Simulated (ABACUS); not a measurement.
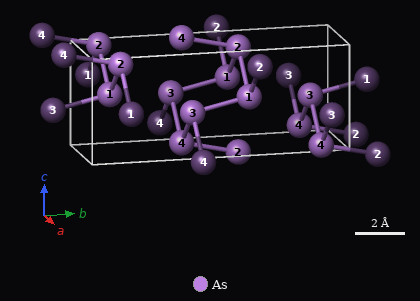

Fig. 1: The structure (ball-and-stick view of the cell 2 times as large as that of the calculation, set on its symmetry axes, seen slightly off an axis; neighbours outside the cell are drawn fainter; atoms are numbered from 1 in the order of the input). Near neighbours in the crystal (not all of them lie inside the picture): As has 3 As at 2.48 to 2.49 Å.

**As: band-structure run**

As (Cmce, 4 atoms in the cell), computed with Kohn-Sham DFT of a periodic cell, PBEsol, SG15 ONCV 1.2 PBE, no spin polarisation (ABACUS 3.10.1).

The structure derives from an entry of the Crystallography Open Database. It belongs to a series of runs on one base structure; here: bands on the converged density.

### The input
```
INPUT_PARAMETERS
suffix              As
calculation         nscf
basis_type          pw
pseudo_dir          ./
symmetry            -1
dft_functional      pbesol
ecutwfc             84.0
pseudo_rcut         7
nspin               1
nbands              20
ks_solver           dav
smearing_method     fd
smearing_sigma      0.00367493
scf_thr             1e-08
scf_nmax            100
mixing_type         broyden
mixing_beta         0.7
init_chg            file
pw_diag_thr         1e-07
out_band            1
kpar                4
```

### File STRU
```
ATOMIC_SPECIES
As 74.9216 As_ONCV_PBE-1.2.upf

LATTICE_CONSTANT
10.9507346227

LATTICE_VECTORS
0.3149332256 -0.9491138306 0.0000000000
0.3149332256 0.9491138306 0.0000000000
0.0000000000 0.0000000000 0.7713706950

ATOMIC_POSITIONS
Cartesian

As
0.0
4
0.3149332256 0.2088050427 0.4319675892 1 1 1
0.3149332256 -0.7403087879 0.7250884533 1 1 1
0.3149332256 -0.2088050427 0.3394031058 1 1 1
0.3149332256 0.7403087879 0.0462822417 1 1 1
```

### File KPT
```
K_POINTS
14
Line
0.00000000 0.00000000 0.00000000 10 // G
0.27752583 0.27752583 0.00000000 10 // X
0.00000000 0.50000000 0.00000000 10 // S
0.00000000 0.50000000 0.50000000 10 // R
0.27752583 0.27752583 0.50000000 10 // A
0.00000000 0.00000000 0.50000000 10 // Z
0.00000000 0.00000000 0.00000000 10 // G
-0.50000000 0.50000000 0.00000000 10 // Y
-0.27752583 0.72247417 0.00000000 10 // X1
-0.27752583 0.72247417 0.50000000 10 // A1
-0.50000000 0.50000000 0.50000000 10 // T
-0.50000000 0.50000000 0.00000000 1 // Y
0.00000000 0.00000000 0.50000000 10 // Z
-0.50000000 0.50000000 0.50000000 1 // T
```

Machine: 4 threads of AMD EPYC (Zen 3), 32 GiB of memory available, shared host.

Launch command:
```bash
OMP_NUM_THREADS=1 mpirun -np 4 abacus > log
```

### Log
```
ABACUS v3.10.1

               Atomic-orbital Based Ab-initio Computation at UStc

 ------------------------------------------------------------------------------------

 READING GENERAL INFORMATION
                           global_out_dir = OUT.As/
                           global_in_card = INPUT
                               pseudo_dir = ./
                              orbital_dir =
                                    DSIZE = 4
                                    GSIZE = 1

 READING UNITCELL INFORMATION
                                    ntype = 1
                  lattice constant (Bohr) = 10.9507
              lattice constant (Angstrom) = 5.79488

 READING ATOM TYPE 1
                               atom label = As
                      L=0, number of zeta = 1
                      L=1, number of zeta = 1
                      L=2, number of zeta = 1
             number of atom for this type = 4

                        TOTAL ATOM NUMBER = 4
CARTESIAN COORDINATES ( UNIT =      10.950734622700 Bohr ).
    atom                   x                   y                   z     mag                  vx                  vy                  vz
tauc_As1            0.3149332256        0.2088050427        0.4319675892  0.0000        0.0000000000        0.0000000000        0.0000000000
tauc_As2            0.3149332256       -0.7403087879        0.7250884533  0.0000        0.0000000000        0.0000000000        0.0000000000
tauc_As3            0.3149332256       -0.2088050427        0.3394031058  0.0000        0.0000000000        0.0000000000        0.0000000000
tauc_As4            0.3149332256        0.7403087879        0.0462822417  0.0000        0.0000000000        0.0000000000        0.0000000000

                          Volume (Bohr^3) = 605.563
                             Volume (A^3) = 89.7351

 Lattice vectors: (Cartesian coordinate: in unit of a_0)
            +0.314933           -0.949114                  +0
            +0.314933           +0.949114                  +0
                   +0                  +0           +0.771371
 Reciprocal vectors: (Cartesian coordinate: in unit of 2 pi/a_0)
             +1.58764           -0.526807                  +0
             +1.58764           +0.526807                  -0
                   -0                  -0            +1.29639
 The esolver type has been set to : ksdft_pw

                PAO radial cut off (Bohr) = 7

 Read in pseudopotential file is As_ONCV_PBE-1.2.upf
                     pseudopotential type = NC
          exchange-correlation functional = PBE
                 nonlocal core correction = 0
                        valence electrons = 5
                                     lmax = 2
                           number of zeta = 0
                     number of projectors = 6
                           L of projector = 0
                           L of projector = 0
                           L of projector = 1
                           L of projector = 1
                           L of projector = 2
                           L of projector = 2
 XC functional updated to : pbesol
          exchange-correlation functional = PBESOL
     initial pseudo atomic orbital number = 0

 SETUP THE ELECTRONS NUMBER
            electron number of element As = 5
      total electron number of element As = 20
            AUTOSET number of electrons:  = 20
                           occupied bands = 10
                                   NBANDS = 20
                                   NLOCAL = 36

 SETUP THE PLANE WAVE BASIS
 energy cutoff for charge/potential (unit:Ry) = 336
            fft grid for charge/potential = [ 64, 64, 50 ]
                        fft grid division = [ 1, 1, 1 ]
        big fft grid for charge/potential = [ 64, 64, 50 ]
                                     nbxx = 204800
                                     nrxx = 204800

 SETUP PLANE WAVES FOR CHARGE/POTENTIAL
                    number of plane waves = 63053
                         number of sticks = 1909

 PARALLEL PW FOR CHARGE/POTENTIAL
     PROC   COLUMNS(POT)             PW
        1           1909          63053
 --------------- sum -------------------
        1           1909          63053
                            number of |g| = 8527
                                  max |g| = 1020.59
                                  min |g| = 0

----------- Double Check Mixing Parameters Begin ------------
mixing_type: broyden
mixing_beta: 0.7
mixing_gg0: 1
mixing_gg0_min: 0.1
mixing_ndim: 8
----------- Double Check Mixing Parameters End ------------

 SETUP K-POINTS
                                    nspin = 1
                                   nkstot = 122
K-POINTS DIRECT COORDINATES
 KPOINTS    DIRECT_X    DIRECT_Y    DIRECT_Z  WEIGHT
       1  0.00000000  0.00000000  0.00000000  1.0000
       2  0.02775258  0.02775258  0.00000000  1.0000
       3  0.05550517  0.05550517  0.00000000  1.0000
       4  0.08325775  0.08325775  0.00000000  1.0000
       5  0.11101033  0.11101033  0.00000000  1.0000
       6  0.13876291  0.13876291  0.00000000  1.0000
       7  0.16651550  0.16651550  0.00000000  1.0000
       8  0.19426808  0.19426808  0.00000000  1.0000
       9  0.22202066  0.22202066  0.00000000  1.0000
      10  0.24977325  0.24977325  0.00000000  1.0000
      11  0.27752583  0.27752583  0.00000000  1.0000
      12  0.24977325  0.29977325  0.00000000  1.0000
      13  0.22202066  0.32202066  0.00000000  1.0000
      14  0.19426808  0.34426808  0.00000000  1.0000
      15  0.16651550  0.36651550  0.00000000  1.0000
      16  0.13876291  0.38876291  0.00000000  1.0000
      17  0.11101033  0.41101033  0.00000000  1.0000
      18  0.08325775  0.43325775  0.00000000  1.0000
      19  0.05550517  0.45550517  0.00000000  1.0000
      20  0.02775258  0.47775258  0.00000000  1.0000
      21  0.00000000  0.50000000  0.00000000  1.0000
      22  0.00000000  0.50000000  0.05000000  1.0000
      23  0.00000000  0.50000000  0.10000000  1.0000
      24  0.00000000  0.50000000  0.15000000  1.0000
      25  0.00000000  0.50000000  0.20000000  1.0000
      26  0.00000000  0.50000000  0.25000000  1.0000
      27  0.00000000  0.50000000  0.30000000  1.0000
      28  0.00000000  0.50000000  0.35000000  1.0000
      29  0.00000000  0.50000000  0.40000000  1.0000
      30  0.00000000  0.50000000  0.45000000  1.0000
[... 92 further k points ...]

           k-point number in this process = 31
       minimum distributed K point number = 30

[... K-POINTS CARTESIAN COORDINATES: 31 rows ...]

[... K-POINTS DIRECT COORDINATES: 31 rows ...]

 SETUP PLANE WAVES FOR WAVE FUNCTIONS
     energy cutoff for wavefunc (unit:Ry) = 84
              fft grid for wave functions = [ 64, 64, 50 ]
                    number of plane waves = 9529
                         number of sticks = 539

 PARALLEL PW FOR WAVE FUNCTIONS
     PROC   COLUMNS(POT)             PW
        1            539           9529
 --------------- sum -------------------
        1            539           9529

 SETUP NONLOCAL PSEUDOPOTENTIALS IN PLANE WAVE BASIS
 As non-local projectors:
 projector 1 L=0
 projector 2 L=0
 projector 3 L=1
 projector 4 L=1
 projector 5 L=2
 projector 6 L=2
      TOTAL NUMBER OF NONLOCAL PROJECTORS = 72

 Init Non-Local PseudoPotential table :
 Init Non-Local-Pseudopotential done.

                                     npwx = 7910

 -------------------------------------------
 NONSELF-CONSISTENT
 -------------------------------------------
                                 init_chg = file
 try to read charge from file
 Read in the charge density: OUT.As//As-CHARGE-DENSITY.restart

 PW ALGORITHM --------------- ION=   1  ELEC=   1--------------------------------

 k(1/122) Iter steps (avg)=28 threshold=1e-07
 k(2/122) Iter steps (avg)=24 threshold=1e-07
 k(3/122) Iter steps (avg)=29 threshold=1e-07
 k(4/122) Iter steps (avg)=15 threshold=1e-07
 k(5/122) Iter steps (avg)=16 threshold=1e-07
 k(6/122) Iter steps (avg)=18 threshold=1e-07

 k(7/122) Iter steps (avg)=15 threshold=1e-07
 k(8/122) Iter steps (avg)=14 threshold=1e-07
 k(9/122) Iter steps (avg)=19 threshold=1e-07
 k(10/122) Iter steps (avg)=16 threshold=1e-07

 k(11/122) Iter steps (avg)=16 threshold=1e-07
 k(12/122) Iter steps (avg)=16 threshold=1e-07
 k(13/122) Iter steps (avg)=16 threshold=1e-07
 k(14/122) Iter steps (avg)=14 threshold=1e-07
 k(15/122) Iter steps (avg)=14 threshold=1e-07
 k(16/122) Iter steps (avg)=16 threshold=1e-07
 k(17/122) Iter steps (avg)=15 threshold=1e-07
 k(18/122) Iter steps (avg)=14 threshold=1e-07
 k(19/122) Iter steps (avg)=14 threshold=1e-07
 k(20/122) Iter steps (avg)=13 threshold=1e-07
 k(21/122) Iter steps (avg)=13 threshold=1e-07
 k(22/122) Iter steps (avg)=13 threshold=1e-07
 k(23/122) Iter steps (avg)=15 threshold=1e-07
 k(24/122) Iter steps (avg)=17 threshold=1e-07
 k(25/122) Iter steps (avg)=17 threshold=1e-07
 k(26/122) Iter steps (avg)=16 threshold=1e-07
 k(27/122) Iter steps (avg)=14 threshold=1e-07
 k(28/122) Iter steps (avg)=14 threshold=1e-07
 k(29/122) Iter steps (avg)=14 threshold=1e-07
 k(30/122) Iter steps (avg)=15 threshold=1e-07
 k(31/122) Iter steps (avg)=15 threshold=1e-07
[... levels at 31 k points of this process ...]

 Density error is 0.00000000000
                          Error Threshold = 1.00000000000e-07
----------------------------------------------------------
     Energy           Rydberg                 eV
----------------------------------------------------------
 E_KohnSham     -50.5615298588       -687.9249056772
 E_KS(sigma->0) -50.5613445550       -687.9223844894
 E_Harris       -50.5615298588       -687.9249056772
 E_band         0.9944705224         13.5304655973
 E_one_elec     10.0357125791        136.5428745660
 E_Hartree      3.5857862452         48.7871247450
 E_xc           -12.4215739219       -169.0041834665
 E_Ewald        -51.7610841536       -704.2456791461
 E_entropy(-TS) -0.0003706076        -0.0050423756
 E_descf        0.0000000000         0.0000000000
 E_exx          0.0000000000         0.0000000000
 E_Fermi        0.5019901556         6.8299264555
----------------------------------------------------------

 charge density convergence is achieved
 final etot is -687.92490568 eV
 EFERMI = 6.8299264555 eV

 STATE ENERGY(eV) AND OCCUPATIONS    NSPIN == 1
 1/31 kpoint (Cartesian) = 0.0000 0.0000 0.0000 (7889 pws)
       1       -7.94106      0.0163934
       2       -5.15425      0.0163934
       3       -2.52837      0.0163934
       4       0.739695      0.0163934
       5       0.828874      0.0163934
       6        2.48449      0.0163934
       7        3.84101      0.0163934
       8        4.59965      0.0163934
       9        5.00729      0.0163934
      10        5.79091      0.0163934
      11        8.78087    1.85785e-19
      12        8.80041    1.25684e-19
      13        9.33027    3.14025e-24
      14        10.2682    2.24091e-32
      15        11.7078    7.02066e-45
      16        12.1731    6.37988e-49
      17        13.8291    2.63274e-63
      18        13.9892    1.07086e-64
      19        15.2060    2.89276e-75
      20        15.2195    2.20627e-75

 2/31 kpoint (Cartesian) = 0.088122 0.0000 0.0000 (7847 pws)
       1       -7.91041      0.0163934
       2       -5.12286      0.0163934
       3       -2.56237      0.0163934
       4       0.741826      0.0163934
       5       0.769172      0.0163934
       6        2.51312      0.0163934
       7        3.70743      0.0163934
       8        4.62427      0.0163934
       9        4.94410      0.0163934
      10        5.80842      0.0163934
      11        8.80753    1.08996e-19
      12        9.02243    1.48182e-21
      13        9.48845    1.32752e-25
      14        10.0639    1.33368e-30
      15        11.4987    4.59615e-43
      16        11.9232    9.43828e-47
      17        13.5981    2.67467e-61
      18        13.8854    8.55051e-64
      19        14.9882    2.25468e-73
      20        15.4339    3.03066e-77

 3/31 kpoint (Cartesian) = 0.17624 0.0000 0.0000 (7854 pws)
       1       -7.81865      0.0163934
       2       -5.02884      0.0163934
       3       -2.66826      0.0163934
       4       0.484708      0.0163934
       5       0.857178      0.0163934
       6        2.59823      0.0163934
       7        3.39818      0.0163934
       8        4.69542      0.0163934
       9        4.81310      0.0163934
      10        5.83553      0.0163934
      11        8.88517    2.30713e-20
      12        9.55691    3.37560e-26
      13        9.59850    1.46928e-26
      14        9.80226    2.49633e-28
      15        10.9846    1.34185e-38
      16        11.4414    1.44623e-42
      17        12.8875    3.97030e-55
      18        14.0113    6.88233e-65
      19        14.7006    7.09067e-71
      20        15.7957    2.18220e-80

 4/31 kpoint (Cartesian) = 0.26437 0.0000 0.0000 (7854 pws)
       1       -7.66635      0.0163934
       2       -4.87274      0.0163934
       3       -2.85488      0.0163934
       4      0.0759451      0.0163934
       5        1.00235      0.0163934
       6        2.73744      0.0163934
       7        3.06778      0.0163934
       8        4.71126      0.0163934
       9        4.80356      0.0163934
      10        5.84110      0.0163934
      11        8.92660    1.00735e-20
      12        9.00168    2.24429e-21
      13        9.75362    6.60382e-28
      14        10.2526    3.06110e-32
      15        10.3480    4.54141e-33
      16        11.2677    4.66387e-41
      17        12.3414    2.20121e-50
      18        14.1647    3.20064e-66
      19        14.5144    2.94084e-69
      20        15.4511    2.14617e-77

 5/31 kpoint (Cartesian) = 0.35249 0.0000 0.0000 (7850 pws)
       1       -7.45456      0.0163934
       2       -4.65553      0.0163934
       3       -3.12838      0.0163934
       4      -0.447075      0.0163934
       5        1.20208      0.0163934
       6        2.81914      0.0163934
       7        2.92603      0.0163934
       8        4.68548      0.0163934
       9        4.92702      0.0163934
      10        5.80971      0.0163934
      11        8.30445    2.55322e-15
      12        9.08263    4.44544e-22
      13        9.19821    4.40550e-23
      14        9.76859    4.89513e-28
      15        10.3641    3.28875e-33
      16        11.3510    8.80631e-42
      17        12.5607    2.74246e-52
      18        14.3372    1.01764e-67
      19        14.7028    6.79229e-71
      20        14.8552    3.22078e-72

 6/31 kpoint (Cartesian) = 0.44061 0.0000 0.0000 (7876 pws)
       1       -7.18490      0.0163934
       2       -4.37872      0.0163934
       3       -3.48411      0.0163934
       4       -1.03858      0.0163934
       5        1.45181      0.0163934
       6        2.69834      0.0163934
       7        3.15575      0.0163934
       8        4.72952      0.0163934
       9        5.02134      0.0163934
      10        5.72922      0.0163934
      11        7.79314    7.05206e-11
      12        8.53352    2.61465e-17
      13        8.77817    1.96080e-19
      14        9.65347    4.89417e-27
      15        9.89544    3.87249e-29
      16        11.1796    2.71309e-40
      17        13.4721    3.32153e-60
      18        14.4539    9.85755e-69
      19        14.5254    2.36029e-69
      20        15.4277    3.43275e-77

[... levels at 25 further k points ...]

 --------------------------------------------
 !FINAL_ETOT_IS -687.9249056772458 eV
 --------------------------------------------

 Output bands in file: OUT.As/BANDS_1.dat
```

### Results in brief

```csv
quantity,value
outcome,converged
space group (tolerance 0.01 Å),Cmce (64)
electrons treated,20
Fermi energy of the self-consistent step,6.901 eV
wall time,32 s (CPU time 2 min)
peak memory,0.8 GiB
```
